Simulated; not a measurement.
# TmCoAu3: a trial structure relaxed

The task: take a trial cell of TmCoAu3 to zero force and stress.

Program: an electronic-structure code. Level of theory: DFT PBE, scalar-relativistic, plane waves, PAW; 4f electrons in the core of a trivalent norm-conserving potential. These are calculated values, not measurements.

## (1) The system as given

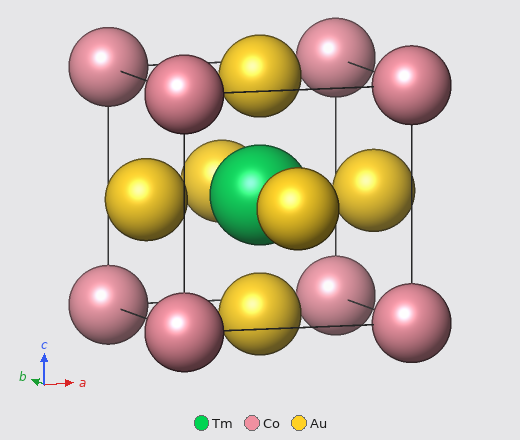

The starting structure, seen slightly off an axis (thulium green, cobalt pink, gold amber). Atoms on the faces are drawn again on the opposite ones.

Coordinates:

```cif
data_structure
_symmetry_space_group_name_H-M 'Pm-3m'
_symmetry_Int_Tables_number 221
_cell_length_a 4.3587
_cell_length_b 4.3587
_cell_length_c 4.3587
_cell_angle_alpha 90.000
_cell_angle_beta 90.000
_cell_angle_gamma 90.000
_cell_volume 82.81
loop_
_atom_site_label
_atom_site_type_symbol
_atom_site_symmetry_multiplicity
_atom_site_Wyckoff_symbol
_atom_site_fract_x
_atom_site_fract_y
_atom_site_fract_z
_atom_site_occupancy
Tm1 Tm 1 b 0.50000 0.50000 0.50000 1
Co1 Co 1 a 0.00000 0.00000 0.00000 1
Au1 Au 3 c 0.50000 0.00000 0.50000 1
```

A structure generator made this guess: species swapped into a database cell of ZnFe3C (Pm-3m, No. 221), with Co on the Zn sites, Au on the Fe sites and Tm on the C sites. The dimensions are guesses.

## (2) The guess as it stands, on a coarse mesh

input.yaml

```yaml
crystal:
  lattice:
    - [4.3586897, 0.0, 0.0]
    - [0.0, 4.3586897, 0.0]
    - [0.0, 0.0, 4.3586897]
  atoms:
    - { symbol: Tm, position: [0.5, 0.5, 0.5] }
    - { symbol: Co, position: [0.0, 0.0, 0.0], spin: 3.0 }
    - { symbol: Au, position: [0.5, 0.0, 0.5] }
    - { symbol: Au, position: [0.0, 0.5, 0.5] }
    - { symbol: Au, position: [0.5, 0.5, 0.0] }
basis:
  ecutwfc: 690
kpoints:
  mp_grid: { grid: [4, 4, 4] }
hamiltonian:
  xc: pbe
  pseudopotentials:
    kind: paw
    paw: { Tm: "pseudopotentials/pbe/nc/lanthanide_3plus/Tm.nc.paw" }
scf:
  occupations: { method: gaussian, width: 0.1 }
  lower_state_search: "off"
output:
  forces: true
  stress: true
  eigenvalues: true
  populations: true
magnetization:
  spin_polarized: true
```

The run is started by

```
$ dft run input.yaml --threads 1 --pin off --max-ram 2560MiB --backend cpu --events-out ev --progress --plain --runs-dir out
```

What it wrote (excerpt; [...] marks lines left out):

```text
Warning: RAYON_NUM_THREADS=1 ignored (pool sized by the plan → 1); use --threads N
Tm: read from a norm-conserving record beside PAW files; such a site has no one-centre terms, and under a hybrid no exact exchange with its core (scaled_semilocal), whatever hamiltonian.pseudopotentials.frozen_core_exchange says
[...]
Pseudopotentials: kind: paw
Pseudopotential: Tm, nc, valence charge 11, recommended cutoff 680.284656 eV (normal), <dir>
Pseudopotential: Co, paw, valence charge 17, recommended cutoff 420 eV (normal), Co.paw
Pseudopotential: Au, paw, valence charge 19, recommended cutoff 420 eV (normal), Au.paw
Functional definition: PBE
[...]
Crystal: 5 atoms, lattice volume = 82.807 Å³
[...]
  atom   1  Tm     0.00000000     0.00000000     0.00000000
  atom   2  Co    -0.00000000     0.00000000     0.00000000
  atom   3  Au     0.00000000    -0.00000000    -0.00000000
  atom   4  Au     0.00000000     0.00000000    -0.00000000
  atom   5  Au     0.00000000     0.00000000     0.00000000
[...]
--- Stress (GPa, compression-positive) ---
       80.256836       0.000000       0.000000
        0.000000      80.256836       0.000000
        0.000000       0.000000      80.256836
  P = ⅓ Tr σ = 80.2568 GPa (802.568 kbar)
--- Band table (eV; the first three rows and the last of 20) ---
[...]
--- Löwdin populations: 5 sites ---
  site symbol       q [e]    m [muB]
     0     Tm     12.4359     0.0597
     1     Co     16.5305     1.8445
     2     Au     18.4932     0.0223
     3     Au     18.4932     0.0223
     4     Au     18.4932     0.0223
  spilling = 0.006517 (of n_electrons = 85.000000)
```

Wall time 38 s (1 thread of Intel Xeon at 2.70GHz, shared host); peak memory 0.53 GiB.

Site by site:

```
atom  moment in the atom's sphere (μB)  Löwdin electrons
 Tm1                              0.01             12.44
 Co2                              1.86             16.53
 Au3                              0.02             18.49
 Au4                              0.02             18.49
 Au5                              0.02             18.49
```

The Löwdin counts miss 0.55 of the 85 electrons, which the atomic orbitals do not span, so they are no charges.

From the probe: pressure 80.3 GPa, largest force 0.00 eV/Å, gap on this mesh none (metal). A guess like this is first relaxed loosely on the coarse mesh.

[end of part 1 of 4]
